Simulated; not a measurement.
Run report: TiO2, geometry relaxation

The run: geometry relaxation of TiO2 (9 atoms in the cell). Method and program: DFT PBE, scalar-relativistic, plane waves, PAW, no spin polarisation.

The structure derives from a Materials Project entry. It belongs to a series of runs on one base structure; here: 3 of 3 Zr sites taken by Ti, cell and atoms relaxed. Figures and captions count atoms from 1; the log counts them from 0 in places.

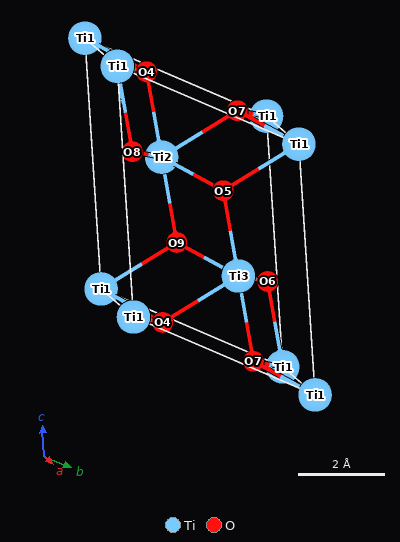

Figure 1. The input geometry (ball-and-stick view of the cell of the calculation, seen slightly off an axis; atoms are numbered from 1 in the order of the input). An atom can appear more than once, as a periodic image.

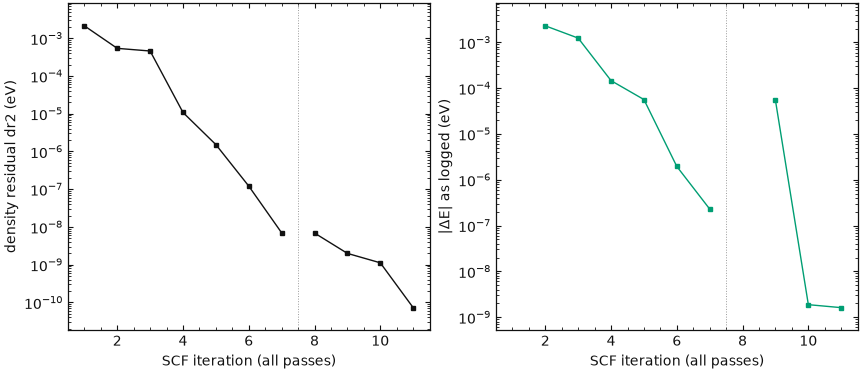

Figure 2. Convergence of the self-consistent field: density residual dr2 and size of the energy change against the SCF iteration. The dotted lines part the SCF passes of the relaxation: geometry steps, rejected trials and re-solves on a re-selected basis. The passes take 7 and 4 iterations.

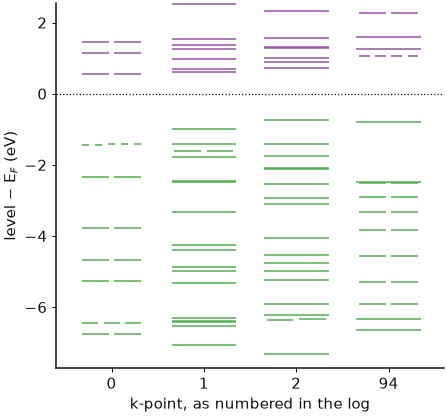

Figure 3. Kohn–Sham levels near the Fermi level (dotted) at the few k-points that the log prints; levels within 0.02 eV of each other stand side by side. Among these points the highest filled and lowest empty levels are 1.29 eV apart; the gap on the full mesh, 1.12 eV, has an edge at a point that isn't printed.

The input that produced these results follows, with the program's output.

**Input**
```yaml
crystal:
  lattice:
    - [-2.4152284313, -2.4152284313, 0.0]
    - [0.0, 0.0, 4.8304568626]
    - [-2.4152284313, 4.8304568626, -2.4152284313]
  atoms:
    - { symbol: Ti, position: [0.0, 0.0, 0.0] }
    - { symbol: Ti, position: [0.3333333333, 0.3333333333, 0.6666666667] }
    - { symbol: Ti, position: [0.6666666667, 0.6666666667, 0.3333333333] }
    - { symbol: O, position: [0.5, 0.25, 1.0] }
    - { symbol: O, position: [0.8333333333, 0.5833333333, 0.6666666667] }
    - { symbol: O, position: [0.1666666667, 0.9166666667, 0.3333333333] }
    - { symbol: O, position: [0.5, 0.75, 0.0] }
    - { symbol: O, position: [0.8333333333, 0.0833333333, 0.6666666667] }
    - { symbol: O, position: [0.1666666667, 0.4166666667, 0.3333333333] }
basis:
  ecutwfc: 420
kpoints:
  mp_grid: { grid: [8, 8, 8] }
hamiltonian:
  xc: pbe
scf:
  occupations: { method: gaussian, width: 0.02 }
output:
  forces: true
  stress: true
  eigenvalues: true
relax:
  adjacent_minimum: "off"
  f_tol: 0.015
  max_steps: 60
  cell: { stress_tol: 0.15 }
```

Run as:
```bash
dft run input.yaml --threads 2 --pin off --max-ram 5120MiB --backend cpu --events-out ev --progress --plain --runs-dir out
```

**Output**
```
Engine: dft, aarch64-unknown-linux-gnu
Pseudopotentials: kind: paw
Pseudopotential: Ti, paw, valence charge 12, recommended cutoff 420 eV (normal), Ti.paw
Pseudopotential: O, paw, valence charge 6, recommended cutoff 420 eV (normal), O.paw
Functional definition: PBE
  parameter kappa = 0.804
  parameter beta = 0.06672455060314922
  exchange = pbe_x(kappa = kappa, mu = beta*pi^2/3)
  correlation = pbe_c(beta = beta)
Crystal: 9 atoms, lattice volume = 84.533 Å³
Basis set: ecut = 420 eV, 1625 PW (Γ), exchange–correlation on 48×72×80 points (8 copies of the dense FFT grid, shifted against one another)
Bands: 45, of which v1, the nominal top of the filled ones, is band 36 counted from 1 (35 counted from 0)
Symmetry: 24 space group operations
Space group: Fm-3m (ITA 225), of the structure as read, at distance tolerance 4.4e-5 Å
k-points: 95 of 512
Non-local potential: Ti, projectors of the file, l = 0: 3, l = 1: 2, l = 2: 3, l = 3: 1
Non-local potential: O, projectors of the file, l = 0: 2, l = 1: 2, l = 2: 1
PAW form: soft (Blöchl's): semilocal exchange-correlation on the pseudo side does not see the compensation charge
PAW one-centre angular grid: Ti, 590 points (default); XC on 64 Gauss nodes
PAW one-centre angular grid: O, 110 points (default); XC on 64 Gauss nodes
Initial density: superposition of atomic densities (neutral atoms: chi_scale 0, normalization atom), corrected by the library's trained network
Initial wavefunctions: pseudopotential atomic-orbital guess
Functional: x = pbe(κ = 0.804, μ = 0.2195149727645171), c = pbe(β = 0.06672455060314922)
SCF iter   1: F=—  HF=-10913.497454 eV  |F-HF|=—  |Δ(HF+E_count)|=         —  Δρ=2.93e-3  dr2=2.14e-3  ethr=1.77e-3  ⟨swp⟩=5.9  Hψ=16162  notcnv=0
preconditioner: auto → Resta (q_TF=auto, 2.656 Å⁻¹)  ε∞=10.0  [insulator: Δε(μ)=1.134 eV  Ē_g=9.304 eV  σ=0.020 eV  W_gap=1.00  n_scr=34 (ndim 8)  ℏωp=28.0 eV  f_vac=0.025  D(μ)=0.00/eV (n_scr^D=0)  ε∞_Penn≈10.0]
SCF iter   2: F=—  HF=-10913.499750 eV  |F-HF|=—  |Δ(HF+E_count)|=   2.30e-3  Δρ=1.61e-3  dr2=5.41e-4  ethr=2.98e-6  ⟨swp⟩=2.0  Hψ=7356  notcnv=0  defer=266
SCF iter   3: F=—  HF=-10913.500988 eV  |F-HF|=—  |Δ(HF+E_count)|=   1.24e-3  Δρ=8.74e-4  dr2=4.60e-4  ethr=7.51e-7  ⟨swp⟩=2.0  Hψ=5781  notcnv=0  defer=266
SCF iter   4: F=—  HF=-10913.501134 eV  |F-HF|=—  |Δ(HF+E_count)|=   1.46e-4  Δρ=1.31e-4  dr2=1.08e-5  ethr=6.39e-7  ⟨swp⟩=2.0  Hψ=5691  notcnv=0  defer=266
SCF iter   5: F=—  HF=-10913.501078 eV  |F-HF|=—  |Δ(HF+E_count)|=   5.64e-5  Δρ=4.05e-5  dr2=1.52e-6  ethr=1.50e-8  ⟨swp⟩=2.0  Hψ=6011  notcnv=0  defer=266
SCF iter   6: F=—  HF=-10913.501080 eV  |F-HF|=—  |Δ(HF+E_count)|=   1.95e-6  Δρ=1.19e-5  dr2=1.21e-7  ethr=2.11e-9  ⟨swp⟩=2.1  Hψ=5954  notcnv=0  defer=266
SCF iter   7: F=-10913.501080 eV  HF=-10913.501080 eV  |F-HF|=2.99e-9  |Δ(HF+E_count)|=   2.29e-7  Δρ=2.82e-6  dr2=6.98e-9  ethr=1.39e-10  ⟨swp⟩=7.7  Hψ=15493  notcnv=0
SCF 1 converged in 7 iterations: F = -10913.501080 eV  dr2 = 6.98e-9
  greatest PAW one-centre occupation: 0.999 electrons in one spin orbital (limit 2), on the Ti atom at site 2 (counted from 0), in its partial waves of l = 0
relax step   1: F+E_penalty+E_count = -10913.50107994 eV  Δ(F+E_penalty+E_count) = +0.000e0 eV  max|allowed force component| = 1.805e-5 eV/Å  Δτ_max = 0.0000 Å  P = -0.081 GPa  Ω = 84.533 Å³  (7 SCF iters, dr2 threshold 1.00e-7 eV, accepted)
Initial density: handed on by an earlier stage of this run
Initial wavefunctions: pseudopotential atomic-orbital guess (no wavefunctions were taken with the density)
iter 1 solved again at ethr=1.37e-8 eV; its pass at ethr=3.10e-3 eV (dr2=9.89e-6 eV) is discarded
SCF iter   1: F=—  HF=-10913.501134 eV  |F-HF|=—  |Δ(HF+E_count)|=         —  Δρ=2.78e-6  dr2=6.89e-9  ethr=1.37e-8  ⟨swp⟩=3.1  Hψ=27131  notcnv=0
preconditioner: auto → Resta (q_TF=auto, 2.656 Å⁻¹)  ε∞=10.1  [insulator: Δε(μ)=1.123 eV  Ē_g=9.299 eV  σ=0.020 eV  W_gap=1.00  n_scr=34 (ndim 8)  ℏωp=28.0 eV  f_vac=0.027  D(μ)=0.00/eV (n_scr^D=0)  ε∞_Penn≈10.1]
SCF iter   2: F=—  HF=-10913.501080 eV  |F-HF|=—  |Δ(HF+E_count)|=   5.38e-5  Δρ=1.99e-6  dr2=1.99e-9  ethr=9.58e-12  ⟨swp⟩=2.7  Hψ=7892  notcnv=0
SCF iter   3: F=—  HF=-10913.501080 eV  |F-HF|=—  |Δ(HF+E_count)|=   1.87e-9  Δρ=1.15e-6  dr2=1.12e-9  ethr=1.13e-12  ⟨swp⟩=5.2  Hψ=14542  notcnv=0
SCF iter   4: F=-10913.501080 eV  HF=-10913.501080 eV  |F-HF|=4.55e-11  |Δ(HF+E_count)|=   1.61e-9  Δρ=2.99e-7  dr2=7.26e-11  ethr=1.13e-12  ⟨swp⟩=4.0  Hψ=13220  notcnv=0
SCF 2 converged in 4 iterations: F = -10913.501080 eV  dr2 = 7.26e-11
relax step   2: F+E_penalty+E_count = -10913.50107995 eV  Δ(F+E_penalty+E_count) = -3.878e-9 eV  max|allowed force component| = 1.783e-5 eV/Å  Δτ_max = 0.0000 Å  P = -0.082 GPa  Ω = 84.533 Å³  stress off target by 8.25e-2 GPa  SCF on the basis re-selected at this cell (its energy is not comparable with the rows above)  (4 SCF iters)
basis re-selected at this cell: Δ(F+E_penalty+E_count) = -3.878e-9 eV, ΔP = -0.000 GPa vs the last step (what re-selecting the basis moved, of the pressure what is left beyond the Pulay correction that the steps carried, after the strain that the cell walked since its last selection, with what the two solves' SCF thresholds leave and, on support functions, any second-order correction that the steps lacked; it is no measure of the basis error at this ecutwfc). This SCF's stress stands 8.25e-2 GPa from its target on what of the cell is left free (relax.cell.stress_tol is 1.50e-1 GPa) and its largest allowed force component is 1.78e-5 eV/Å (relax.f_tol is 1.50e-2 eV/Å): within both
SCF converged after 4 iterations
Free energy (F): -10913.501080 eV
Harris-Foulkes:  -10913.501080 eV  (|F-HF|=4.55e-11)
Internal energy: -10913.501080 eV  (E = F + TS)
E sigma→0 (E₀):  -10913.501080 eV
Fermi energy:    12.403850 eV
--- Per-component energies (eV) ---
  E_band       = -441.967897
  E_kinetic    = 1869.239925
  E_local      = -3932.538777  (includes V_loc(G=0)·N_el)
  E_nonlocal   = 296.078025
  E_hartree    = 1487.333231
  E_xc         = -740.328703
  E_vxc        = -937.947315  (∫ρ·V_xc dr)
  E_paw        = -4081.451963  (= ΣΔE_a)
  E_vpaw       = -711.480401  (= ΣTr[D̂ρ^β])
  E_aug_tail   = 0.014379  (compensation charges beyond the density's cutoff)
  E_ewald      = -5811.847196
  E_smearing   = -0.000000  (= −TS)
  E_closure    = 0.000000  (closes the sum)
  Σ components = -10913.501080   (vs F -10913.501080, Δ=0.00e0)
--- Forces (eV/Å), atoms counted from 1 ---
  atom   1  Ti     0.00000000     0.00000000     0.00000000
  atom   2  Ti     0.00000000     0.00000000     0.00000000
  atom   3  Ti     0.00000000     0.00000000     0.00000000
  atom   4  O      0.00000000    -0.00000000     0.00001783
  atom   5  O      0.00000000     0.00000000     0.00001783
  atom   6  O     -0.00000000     0.00000000     0.00001783
  atom   7  O     -0.00000000     0.00000000    -0.00001783
  atom   8  O      0.00000000     0.00000000    -0.00001783
  atom   9  O     -0.00000000    -0.00000000    -0.00001783
  max |Σ_I F_I| component: 9.25e-18 eV/Å
--- Stress (GPa, compression-positive) ---
       -0.081733       0.000736      -0.000000
        0.000736      -0.081733      -0.000000
        0.000000       0.000000      -0.081366
  P = ⅓ Tr σ = -0.0816 GPa (-0.816 kbar)
--- Band table (eV; the first three rows and the last of 95) ---
  k-point 0: bands = ["-45.9191", "-45.8930", "-45.8930", "-22.1707", "-22.1707", "-22.1575", "-22.1575", "-22.0549", "-22.0549", "-22.0075", "-22.0075", "-22.0075", "-7.7229", "-5.8103", "-5.8103", "-5.6240", "-5.6240", "-4.0224", "5.6449", "5.6449", "5.9727", "5.9727", "5.9727", "7.1529", "7.1529", "7.7402", "7.7402", "8.6394", "8.6394", "10.0550", "10.0550", "10.9752", "10.9752", "10.9871", "10.9871", "10.9871", "12.9655", "12.9655", "13.5388", "13.5388", "13.8541", "13.8541", "15.1305", "15.1305", "15.3384"]
  k-point 1: bands = ["-45.9182", "-45.8951", "-45.8919", "-22.2022", "-22.1731", "-22.1367", "-22.1322", "-22.0637", "-22.0453", "-22.0177", "-22.0099", "-22.0083", "-7.6685", "-6.0323", "-5.7182", "-5.6573", "-5.4850", "-4.0868", "5.3517", "5.8837", "5.9974", "6.0245", "6.1044", "7.0831", "7.4307", "7.5447", "8.0058", "8.1438", "9.0928", "9.9198", "9.9624", "10.6302", "10.7834", "10.7869", "10.9888", "11.4045", "13.0274", "13.1154", "13.3905", "13.6716", "13.7710", "13.9327", "14.9169", "15.3188", "15.3737"]
  k-point 2: bands = ["-45.9155", "-45.8982", "-45.8914", "-22.2277", "-22.1733", "-22.1051", "-22.1034", "-22.0709", "-22.0457", "-22.0359", "-22.0173", "-22.0106", "-7.5112", "-6.3152", "-5.7760", "-5.5665", "-5.2969", "-4.2640", "5.0776", "6.0496", "6.0608", "6.1780", "6.4800", "7.1555", "7.4123", "7.6462", "7.8834", "8.3455", "9.3034", "9.4614", "9.8682", "10.2936", "10.3190", "10.6664", "10.9871", "11.6804", "13.1439", "13.2892", "13.4186", "13.7006", "13.7219", "13.9834", "14.7371", "15.4813", "15.5082"]
  k-point 94: bands = ["-45.8965", "-45.8965", "-45.8913", "-22.2246", "-22.2246", "-22.1642", "-22.1642", "-22.0781", "-22.0682", "-22.0682", "-22.0428", "-22.0428", "-6.0571", "-6.0571", "-5.6737", "-5.6737", "-5.5439", "-5.5439", "5.7671", "6.0619", "6.4884", "6.4884", "7.1251", "7.1251", "7.8513", "7.8513", "8.5614", "8.5614", "9.0889", "9.0889", "9.5054", "9.5054", "9.8845", "9.8845", "9.9110", "11.6070", "13.4667", "13.4667", "13.4728", "13.4728", "13.6721", "14.0018", "14.6832", "14.6832", "15.0126"]
--- Relaxed structure (1 steps of the walk, 1 accepted, 1 SCFs on fresh bases) ---
  F+E_penalty+E_count = -10913.50107995 eV   max|allowed force component| = 1.783e-5 eV/Å   (the final SCF, on the basis selected at the relaxed cell)
  cell:  # Å, volume = 84.5329 Å³
    - [-2.4152284313, -2.4152284313, 0.0]
    - [0.0, 0.0, 4.8304568626]
    - [-2.4152284313, 4.8304568626, -2.4152284313]
  atoms:
    - { symbol: Ti, position: [0.0, 0.0, 0.0] }
    - { symbol: Ti, position: [0.33333333333333337, 0.33333333333333337, 0.6666666666666667] }
    - { symbol: Ti, position: [0.6666666666666667, 0.6666666666666667, 0.3333333333333333] }
    - { symbol: O, position: [0.5, 0.25, 1.0] }
    - { symbol: O, position: [0.8333333333333333, 0.5833333333333333, 0.6666666666666667] }
    - { symbol: O, position: [0.16666666666666669, 0.9166666666666667, 0.33333333333333337] }
    - { symbol: O, position: [0.5, 0.75, 0.0] }
    - { symbol: O, position: [0.8333333333333333, 0.08333333333333337, 0.6666666666666667] }
    - { symbol: O, position: [0.16666666666666669, 0.4166666666666667, 0.33333333333333337] }
```

**Trajectory as extended XYZ (Å, eV, eV/Å), 2 frames, from step=1 to step=2**
```
9
Lattice="-2.4152 -2.4152 0.0000 0.0000 0.0000 4.8305 -2.4152 4.8305 -2.4152" Properties=species:S:1:pos:R:3:forces:R:3 step=1 energy=-10913.50108 pressure_GPa=-0.08
Ti    0.0000    0.0000    0.0000    0.0000   0.0000   0.0000
Ti   -2.4152    2.4152    0.0000    0.0000   0.0000   0.0000
Ti   -2.4152    0.0000    2.4152    0.0000   0.0000   0.0000
O    -3.6228    3.6228   -1.2076    0.0000   0.0000   0.0000
O    -3.6228    1.2076    1.2076    0.0000   0.0000   0.0000
O    -1.2076    1.2076    3.6228    0.0000   0.0000   0.0000
O    -1.2076   -1.2076    3.6228    0.0000   0.0000   0.0000
O    -3.6228    1.2076   -1.2076    0.0000   0.0000   0.0000
O    -1.2076    1.2076    1.2076    0.0000   0.0000   0.0000
9
Lattice="-2.4152 -2.4152 0.0000 0.0000 0.0000 4.8305 -2.4152 4.8305 -2.4152" Properties=species:S:1:pos:R:3:forces:R:3 step=2 energy=-10913.50108 pressure_GPa=-0.08
Ti    0.0000    0.0000    0.0000    0.0000   0.0000   0.0000
Ti   -2.4152    2.4152    0.0000    0.0000   0.0000   0.0000
Ti   -2.4152    0.0000    2.4152    0.0000   0.0000   0.0000
O    -3.6228    3.6228   -1.2076    0.0000   0.0000   0.0000
O    -3.6228    1.2076    1.2076    0.0000   0.0000   0.0000
O    -1.2076    1.2076    3.6228    0.0000   0.0000   0.0000
O    -1.2076   -1.2076    3.6228    0.0000   0.0000   0.0000
O    -3.6228    1.2076   -1.2076    0.0000   0.0000   0.0000
O    -1.2076    1.2076    1.2076    0.0000   0.0000   0.0000
```

**Key numbers**

```json
{"quantity": "outcome", "value": "converged"}
{"quantity": "space group (tolerance 0.01 Å)", "value": "Fm-3m (225)"}
{"quantity": "electrons treated", "value": "72"}
{"quantity": "free energy", "value": "−10913.5011 eV"}
{"quantity": "Fermi energy", "value": "12.404 eV"}
{"quantity": "gap on the k-point mesh", "value": "1.12 eV"}
{"quantity": "pressure", "value": "−0.08 GPa"}
{"quantity": "final volume", "value": "84.53 Å³"}
{"quantity": "largest force (length of the vector) at the end", "value": "under 0.001 eV/Å"}
{"quantity": "final cell", "value": "a = 3.416 Å, b = 4.830 Å, c = 5.916 Å, α = 114.09°, β = 106.78°, γ = 90.00°"}
{"quantity": "hardware", "value": "2 threads of Arm Neoverse V1, 24 GiB of memory available, shared host"}
{"quantity": "wall time", "value": "21 s (CPU time 42 s)"}
{"quantity": "peak memory", "value": "0.55 GiB"}
```
